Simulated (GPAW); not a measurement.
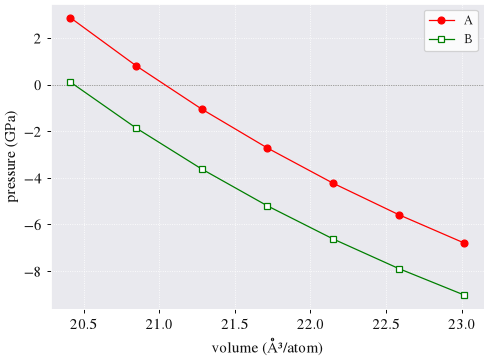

Plotted: pressure against volume, with one curve for each functional, for TiSeS (space group P3m1). The labels are replaced by letters. In alphabetical order the cases are: LDA; PBEsol.

Computed with GPAW 26.7.0: PAW DFT in plane waves, on a grid or in atomic orbitals, no spin polarisation; energies at scaled volumes of the given cell, shape and fractions fixed, counted from the fit's minimum, third-order Birch-Murnaghan fit. All runs: no spin polarisation.

occupations Fermi–Dirac; smearing width 0.05 eV; wave cutoff 600 eV.

Which letter stands for which functional?

A: PBEsol; B: LDA.

Limits of the calculation: shape and atomic fractions are frozen while scaling, which makes layered, chain and framework solids too stiff.

Timing: of two timed runs behind this (inputs of 3 atoms), the shorter took 4.3 min of wall time and the longer 4.8 min, on one thread of Arm Neoverse N1 or Arm Neoverse V2. The hosts were shared with other jobs.
